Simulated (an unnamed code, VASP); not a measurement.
**Al2O3 (partly crystallised Al2O3): VASP beside the unnamed code**

One calculation is typed for both programs; each brings its own data sets and cutoff. How far apart do they land? The cell is taken from a series of runs on this material, whose earlier steps may have relaxed or scaled it; both programs get it as it stands.

Method: plane waves, with VASP 6.6.1 beside it; single point at PBE, in the unnamed code.

## (1) The starting structure

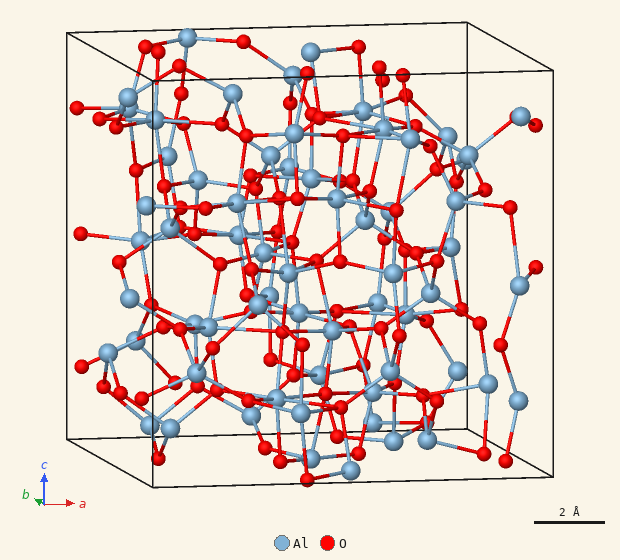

Start, viewed slightly off an axis; aluminium light blue, oxygen red. Bonds to atoms that aren't drawn are left out. Some periodic images of atoms are drawn too.

The cell holds 155 atoms: 62 Al and 93 O. Its edges and angles: a = 11.819 Å, b = 11.819 Å, c = 11.819 Å, α = 90.0°, β = 90.0°, γ = 90.0°. As first built, before any earlier steps moved the atoms: 155 atoms (62 Al, 93 O) placed at random at 3.18 g/cm^3, melted at 5000 K for 10 ps at fixed volume with the Morse and Coulomb pair potential with partial charges (Pedone, Malavasi, Menziani, Cormack and Segre, J. Phys. Chem. B 110, 11780 (2006)). Quenched from 5000 K to 300 K at 20 K/ps and fixed volume, held 5 ps, then minimised at fixed cell.

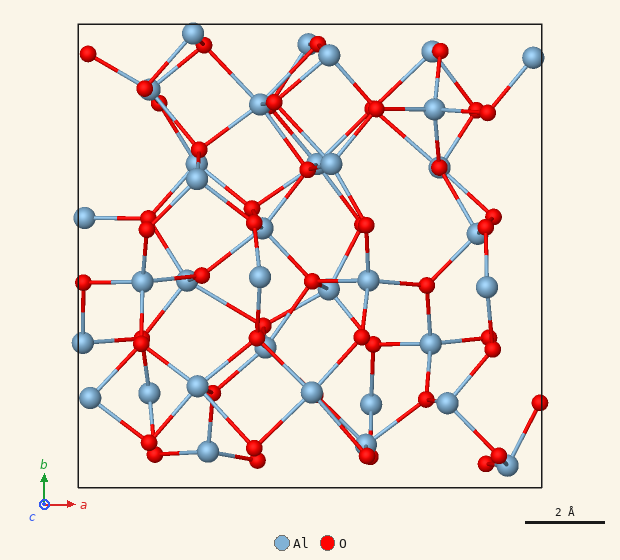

A slice 6 Å thick through the middle of the cell.

## (2) the unnamed code: single point, PBE

The unnamed code runs on its default PAW (the set named soft_2) files.

A single point gives forces, pressure and levels at one fixed geometry, so differences don't come from the geometry; what else differs is listed under the comparison.

Contents of input.yaml:

```yaml
crystal:
  lattice:
    - [11.8191, 0.0, 0.0]
    - [0.0, 11.8191, 0.0]
    - [0.0, 0.0, 11.8191]
  atoms:
    - { symbol: Al, position: [0.54048, 0.42766, 0.32118] }
    - { symbol: Al, position: [0.3961, 0.69816, 0.08341] }
    - { symbol: Al, position: [0.40388, 0.30223, 0.48149] }
    - { symbol: Al, position: [0.49342, 0.46169, 0.00317] }
    - { symbol: Al, position: [0.39738, 0.55941, 0.50078] }
    - { symbol: Al, position: [0.59919, 0.84911, 0.16048] }
    - { symbol: Al, position: [0.54586, 0.69808, 0.66292] }
    - { symbol: Al, position: [0.76837, 0.81614, 0.56243] }
    - { symbol: Al, position: [0.53253, 0.17779, 0.00677] }
    - { symbol: Al, position: [0.39228, 0.82651, 0.51256] }
    - { symbol: Al, position: [0.88374, 0.68638, 0.75936] }
    - { symbol: Al, position: [0.75166, 0.30729, 0.06125] }
    - { symbol: Al, position: [0.1603, 0.94416, 0.24468] }
    - { symbol: Al, position: [0.11336, 0.80708, 0.83436] }
    - { symbol: Al, position: [0.39215, 0.45406, 0.75237] }
    - { symbol: Al, position: [0.50387, 0.20524, 0.6729] }
    - { symbol: Al, position: [0.92628, 0.04734, 0.46705] }
    - { symbol: Al, position: [0.15392, 0.85859, 0.50073] }
    - { symbol: Al, position: [0.23494, 0.44647, 0.33505] }
    - { symbol: Al, position: [0.15331, 0.20345, 0.25352] }
    - { symbol: Al, position: [0.79675, 0.18201, 0.66259] }
    - { symbol: Al, position: [0.92879, 0.04325, 0.88388] }
    - { symbol: Al, position: [0.38445, 0.06775, 0.16461] }
    - { symbol: Al, position: [0.66475, 0.53668, 0.15416] }
    - { symbol: Al, position: [0.91196, 0.34455, 0.1904] }
    - { symbol: Al, position: [0.54148, 0.93268, 0.66267] }
    - { symbol: Al, position: [0.01356, 0.58169, 0.2615] }
    - { symbol: Al, position: [0.28232, 0.90969, 0.9908] }
    - { symbol: Al, position: [0.1259, 0.5569, 0.83485] }
    - { symbol: Al, position: [0.63188, 0.17953, 0.24876] }
[... 119 atom lines left out ...]
    - { symbol: O, position: [0.61306, 0.56732, 0.31303] }
    - { symbol: O, position: [0.38653, 0.05853, 0.33446] }
    - { symbol: O, position: [0.86109, 0.8207, 0.04013] }
    - { symbol: O, position: [0.76639, 0.42528, 0.15628] }
    - { symbol: O, position: [0.1653, 0.07136, 0.33021] }
    - { symbol: O, position: [0.14808, 0.55655, 0.67098] }
kpoints:
  mp_grid: { grid: [1, 1, 1] }
hamiltonian:
  xc: pbe
scf:
  occupations: { method: fixed }
output:
  forces: true
  stress: true
  populations: true
  dos:
    method: { smearing: { sigma: 0.08 } }
    de: 0.1
    projected: { site_lists: { Al: [Al], O: [O] } }
  eigenvalues: true
  write_density: true
  write_potential: true
  volumetric_format: npy
```

On the command line:

```bash
$ dft run input.yaml --threads 4 --pin off --max-ram 8192MiB --backend cpu --events-out ev --progress --plain --runs-dir out
```

Numbers of over 12 decimals in the logs are rounded to 6 here.

The program printed:

```text
Engine: dft, aarch64-unknown-linux-gnu
Pseudopotentials: kind: paw
Pseudopotential: Al, paw, valence charge 3, recommended cutoff 420 eV (normal), Al.paw
Pseudopotential: O, paw, valence charge 6, recommended cutoff 420 eV (normal), O.paw
Functional definition: PBE
  parameter kappa = 0.804
  parameter beta = 0.066725
  exchange = pbe_x(kappa = kappa, mu = beta*pi^2/3)
  correlation = pbe_c(beta = beta)
Crystal: 155 atoms, lattice volume = 1651.023 Å³
Basis set: ecut = 420 eV, 32423 PW (Γ), exchange–correlation on 160×160×160 points (8 copies of the dense FFT grid, shifted against one another)
Bands: 527, of which v1, the nominal top of the filled ones, is band 372 counted from 1 (371 counted from 0)
Symmetry: 1 space group operations
Space group: P1 (ITA 1), of the structure as read, at distance tolerance 1.2e-4 Å
k-points: 1
Non-local potential: Al, projectors of the file, l = 0: 2, l = 1: 2, l = 2: 1
Non-local potential: O, projectors of the file, l = 0: 2, l = 1: 2, l = 2: 1
PAW form: soft (Blöchl's): semilocal exchange-correlation on the pseudo side does not see the compensation charge
PAW one-centre angular grid: Al, 110 points (default); XC on 64 Gauss nodes
PAW one-centre angular grid: O, 110 points (default); XC on 64 Gauss nodes
Initial density: superposition of atomic densities (neutral atoms: chi_scale 0, normalization atom), corrected by the library's trained network
Initial wavefunctions: pseudopotential atomic-orbital guess
Functional: x = pbe(κ = 0.804, μ = 0.219515), c = pbe(β = 0.066725)
SCF iter   1: F=—  HF=-86310.608633 eV  |F-HF|=—  |Δ(HF+E_count)|=         —  Δρ=2.19e-3  dr2=1.29e-1  ethr=1.77e-3  ⟨swp⟩=5.0  Hψ=1894  notcnv=0  defer=153
preconditioner: auto → Resta (q_TF=auto, 2.389 Å⁻¹)  ε∞=3.5  [insulator: Δε(μ)=3.206 eV  Ē_g=15.752 eV  n_scr=388 (ndim 8)  ℏωp=24.9 eV  f_vac=0.031  ε∞_Penn≈3.5]
SCF iter   2: F=—  HF=-86310.597066 eV  |F-HF|=—  |Δ(HF+E_count)|=   1.16e-2  Δρ=1.18e-3  dr2=2.80e-2  ethr=1.73e-5  ⟨swp⟩=3.0  Hψ=982  notcnv=0  defer=153
SCF iter   3: F=—  HF=-86310.599452 eV  |F-HF|=—  |Δ(HF+E_count)|=   2.39e-3  Δρ=5.02e-4  dr2=6.93e-3  ethr=3.77e-6  ⟨swp⟩=3.0  Hψ=660  notcnv=0  defer=153
SCF iter   4: F=—  HF=-86310.599383 eV  |F-HF|=—  |Δ(HF+E_count)|=   6.95e-5  Δρ=1.52e-4  dr2=4.14e-4  ethr=9.32e-7  ⟨swp⟩=3.0  Hψ=666  notcnv=0  defer=153
SCF iter   5: F=—  HF=-86310.599529 eV  |F-HF|=—  |Δ(HF+E_count)|=   1.46e-4  Δρ=1.05e-4  dr2=1.43e-4  ethr=5.56e-8  ⟨swp⟩=2.0  Hψ=723  notcnv=0  defer=153
SCF iter   6: F=—  HF=-86310.599510 eV  |F-HF|=—  |Δ(HF+E_count)|=   1.92e-5  Δρ=2.32e-5  dr2=1.00e-5  ethr=1.92e-8  ⟨swp⟩=2.0  Hψ=748  notcnv=0  defer=148
SCF iter   7: F=—  HF=-86310.598188 eV  |F-HF|=—  |Δ(HF+E_count)|=   1.32e-3  Δρ=1.34e-5  dr2=2.48e-6  ethr=1.35e-9  ⟨swp⟩=2.0  Hψ=899  notcnv=0  defer=148
SCF iter   8: F=—  HF=-86310.598190 eV  |F-HF|=—  |Δ(HF+E_count)|=   1.99e-6  Δρ=7.98e-6  dr2=8.81e-7  ethr=3.33e-10  ⟨swp⟩=2.0  Hψ=727  notcnv=0  defer=148
SCF iter   9: F=—  HF=-86310.598190 eV  |F-HF|=—  |Δ(HF+E_count)|=   2.07e-7  Δρ=3.04e-6  dr2=1.18e-7  ethr=1.18e-10  ⟨swp⟩=2.0  Hψ=727  notcnv=0  defer=148
SCF iter  10: F=-86310.598190 eV  HF=-86310.598190 eV  |F-HF|=1.39e-8  |Δ(HF+E_count)|=   1.87e-8  Δρ=9.10e-7  dr2=1.30e-8  ethr=1.34e-11  ⟨swp⟩=26.0  Hψ=4838  notcnv=0
SCF 1 converged in 10 iterations: F = -86310.598190 eV  dr2 = 1.30e-8
  greatest PAW one-centre occupation: 0.862 electrons in one spin orbital (limit 2), on the O atom at site 106 (counted from 0), in its partial waves of l = 0
SCF converged after 10 iterations
Free energy (F): -86310.598190 eV
Harris-Foulkes:  -86310.598190 eV  (|F-HF|=1.39e-8)
Internal energy: -86310.598190 eV  (E = F + TS)
E sigma→0 (E₀):  -86310.598190 eV
Fermi energy:    6.051140 eV
--- Per-component energies (eV) ---
  E_band       = -854.851002
  E_kinetic    = 18098.591123
  E_local      = -38803.244526  (includes V_loc(G=0)·N_el)
  E_nonlocal   = 5034.379155
  E_hartree    = 14553.082874
  E_xc         = -9428.021727
  E_vxc        = -10688.779878  (∫ρ·V_xc dr)
  E_paw        = -43724.584327  (= ΣΔE_a)
  E_vpaw       = -3602.194900  (= ΣTr[D̂ρ^β])
  E_aug_tail   = 0.233875  (compensation charges beyond the density's cutoff)
  E_ewald      = -32041.034635
  E_smearing   = -0.000000  (= −TS)
  E_closure    = -0.000000  (closes the sum)
  Σ components = -86310.598190   (vs F -86310.598190, Δ=0.00e0)
--- Forces (eV/Å), atoms counted from 1 ---
  atom   1  Al    -0.25952770     0.39278185    -0.12412206
  atom   2  Al     0.29625300    -0.28790004     0.28153901
  atom   3  Al     0.11955207     0.13484272     0.64670336
  atom   4  Al     0.33973362     0.24674020     0.25649145
  atom   5  Al    -0.20625065     0.51680532    -0.05620163
  atom   6  Al     0.38105190    -0.40197592     0.73747409
  atom   7  Al    -0.48901155     0.56324081    -0.32230971
[...]
0.519548      -4.060439       1.212665
        0.713529       1.212665      -2.922774
  P = ⅓ Tr σ = -3.1594 GPa (-31.594 kbar)
--- Band table (eV) ---
  k-point 0: bands = [... 368 lower, 5.4800, 5.6333, 5.9693, 6.0511, 9.2102, 10.5787, 10.8344, 11.1494, ... 151 higher]
--- Löwdin populations: 155 sites ---
  site symbol       q [e]
     0     Al      1.6966
     1     Al      1.6354
     2     Al      1.6907
     3     Al      1.7111
     4     Al      1.7259
     5     Al      1.6923
     6     Al      1.6961
     7     Al      1.6200
     8     Al      1.6956
     9     Al      1.7243
    10     Al      1.6097
    11     Al      1.6264
    12     Al      1.6267
    13     Al      1.6860
    14     Al      1.6268
    15     Al      1.7290
    16     Al      1.6662
    17     Al      1.6605
    18     Al      1.6835
    19     Al      1.6376
    20     Al      1.6682
    21     Al      1.6247
    22     Al      1.7125
    23     Al      1.6968
[...]
147      O      6.8339
   148      O      6.7869
   149      O      6.7904
   150      O      6.8470
   151      O      6.8510
   152      O      6.8364
   153      O      6.8369
   154      O      6.8458
  spilling = 0.008187 (of n_electrons = 744.000000)
```

Run time: 54 s. Hardware: 4 threads of Arm Neoverse V1, shared host; peak memory 2.4 GiB.

In the SCF lines HF is the Harris–Foulkes energy and dr2 the Hartree energy of the density residual, in eV; the loop may stop once dr2 is under the threshold and the program's other checks hold. Hψ counts applications of the Hamiltonian.

## (3) VASP: single point, PBE

The same cell, functional and mesh now go to VASP, with its own data sets and cutoff.

Lines of VASP's logs that name or quote its potential files are left out.

Contents of INCAR:

```
SYSTEM = Al2O3
PREC = Accurate
ENCUT = 520
EDIFF = 1E-05
NELM = 100
ISMEAR = 0
SIGMA = 0.01
LREAL = Auto
ALGO = Fast
GGA = PE
NBANDS = 480
LORBIT = 11
LWAVE = .FALSE.
LCHARG = .FALSE.
ISIF = 2
```

Contents of POSCAR:

```
Al2O3
1.0
   11.8191000000      0.0000000000      0.0000000000
    0.0000000000     11.8191000000      0.0000000000
    0.0000000000      0.0000000000     11.8191000000
Al O
62 93
Direct
    0.5404800000      0.4276600000      0.3211800000
    0.3961000000      0.6981600000      0.0834100000
    0.4038800000      0.3022300000      0.4814900000
    0.4934200000      0.4616900000      0.0031700000
    0.3973800000      0.5594100000      0.5007800000
    0.5991900000      0.8491100000      0.1604800000
    0.5458600000      0.6980800000      0.6629200000
    0.7683700000      0.8161400000      0.5624300000
    0.5325300000      0.1777900000      0.0067700000
    0.3922800000      0.8265100000      0.5125600000
    0.8837400000      0.6863800000      0.7593600000
    0.7516600000      0.3072900000      0.0612500000
    0.1603000000      0.9441600000      0.2446800000
    0.1133600000      0.8070800000      0.8343600000
    0.3921500000      0.4540600000      0.7523700000
    0.5038700000      0.2052400000      0.6729000000
    0.9262800000      0.0473400000      0.4670500000
    0.1539200000      0.8585900000      0.5007300000
    0.2349400000      0.4464700000      0.3350500000
    0.1533100000      0.2034500000      0.2535200000
    0.7967500000      0.1820100000      0.6625900000
    0.9287900000      0.0432500000      0.8838800000
    0.3844500000      0.0677500000      0.1646100000
    0.6647500000      0.5366800000      0.1541600000
    0.9119600000      0.3445500000      0.1904000000
    0.5414800000      0.9326800000      0.6626700000
    0.0135600000      0.5816900000      0.2615000000
    0.2823200000      0.9096900000      0.9908000000
    0.1259000000      0.5569000000      0.8348500000
    0.6318800000      0.1795300000      0.2487600000
[... 119 atom lines left out ...]
    0.6130600000      0.5673200000      0.3130300000
    0.3865300000      0.0585300000      0.3344600000
    0.8610900000      0.8207000000      0.0401300000
    0.7663900000      0.4252800000      0.1562800000
    0.1653000000      0.0713600000      0.3302100000
    0.1480800000      0.5565500000      0.6709800000
```

Contents of KPOINTS:

```
Automatic mesh
0
Gamma
1 1 1
0 0 0
```

The projector-augmented-wave data sets are Al and O (PBE family, release 64).

On the command line:

```bash
$ export OMP_NUM_THREADS=5
$ mpirun -np 1 vasp_gam
```

The program printed:

```text
[banner, memory and clock lines left out]
running    1 mpi-ranks, on    1 nodes
[...]
Offloading initialized ...    1 GPUs detected
[...]
LDA part: xc-table for (Slater+PW92), standard interpolation
 POSCAR, INCAR and KPOINTS ok, starting setup
[...]
entering main loop
       N       E                     dE             d eps       ncg     rms          rms(c)
DAV:   1     0.620541713594E+04    0.62054E+04   -0.43800E+05   976   0.153E+03
DAV:   2    -0.754466365806E+03   -0.69599E+04   -0.67158E+04  1168   0.362E+02
DAV:   3    -0.128425603215E+04   -0.52979E+03   -0.52588E+03  1136   0.104E+02
DAV:   4    -0.129379537753E+04   -0.95393E+01   -0.94995E+01  1136   0.155E+01
[...]
RMM:  14    -0.114108626204E+04   -0.11726E-03   -0.77169E-04  1213   0.346E-02    0.293E-02
RMM:  15    -0.114108628567E+04   -0.23628E-04   -0.15061E-04  1086   0.165E-02    0.189E-02
RMM:  16    -0.114108628768E+04   -0.20165E-05   -0.37028E-05   937   0.822E-03
   1 F= -.11410863E+04 E0= -.11410863E+04  d E =-.219165E-16
```

OUTCAR, selected parts (step 3):

```text
  FREE ENERGIE OF THE ION-ELECTRON SYSTEM (eV)
  ---------------------------------------------------
  free  energy   TOTEN  =     -1141.0862876831 eV

  energy  without entropy=    -1141.0862876831  energy(sigma->0) =    -1141.08628768
```

The run ends at a pressure of -3.25 GPa, with forces up to 1.6 eV/Å.

## (4) Comparison

Known differences besides the PAW data sets themselves: fixed occupations in the unnamed code, narrow Gaussian smearing in VASP; the cutoff is 420 eV in the unnamed code and 520 eV in VASP (PREC = Accurate, projectors in real space); VASP leaves aspherical gradient terms in its spheres out (LASPH is not set), the unnamed code keeps them. Total energies have different zeros and are not compared.

Both answers:

```
              quantity  unnamed  VASP  difference
        pressure (GPa)   -3.16  -3.25       +0.09
gap on the k mesh (eV)   3.159  3.142      +0.017
```

Forces on 10 of the 155 atoms, picked by the larger force of the two programs (eV/Å; atoms numbered as in POSCAR):

```
atom        unnamed x, y, z           VASP x, y, z
 O67  0.348, -1.139, -0.258  0.349, -1.139, -0.261
 O70   -0.824, 0.834, 0.052   -0.832, 0.843, 0.058
 O89  -0.937, -0.203, 1.081  -0.948, -0.199, 1.094
O101  -1.305, 0.059, -0.080  -1.315, 0.065, -0.081
O105   -0.565, 0.028, 1.432   -0.569, 0.043, 1.456
O112   -0.960, 0.823, 0.224   -0.972, 0.837, 0.220
O140  -1.285, 0.142, -0.647  -1.301, 0.138, -0.668
O148   1.069, -0.562, 0.049   1.085, -0.573, 0.050
O151   0.300, 0.247, -1.136   0.304, 0.245, -1.153
O155   -0.303, 0.676, 0.913   -0.294, 0.681, 0.920
```

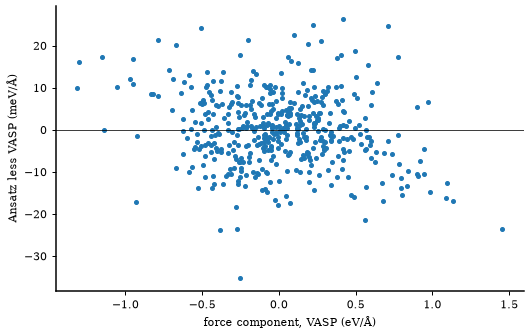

Difference of the force components against their size.

The forces differ by 8.7 meV/Å r.m.s., which is 2.1 % of the r.m.s. force of 0.41 eV/Å (both taken over all components).

## (5) Outcome

| Property | Result |
| --- | --- |
| r.m.s. force difference (single point, PBE) | 2.1 % of the r.m.s. force |

What this shows: The r.m.s. force difference is 2.1 % of the r.m.s. force (single point, PBE), within the 3 % picked in this series as the mark of a large difference. How closely two codes agree says nothing of how well the functional describes the real material.

[Lines on the potential files, build, host, timing and source positions are cut from VASP's logs without a mark.]

[Logs are printed without paths, hosts, clocks, repeated set-up lines and the standing remarks that a program may print on its own settings, such as how far it seeks lower states.]

[Hosts, paths, dates, database ids (printed as entryN), source tags and the programs' standing remarks are cut or masked in the printed files.]
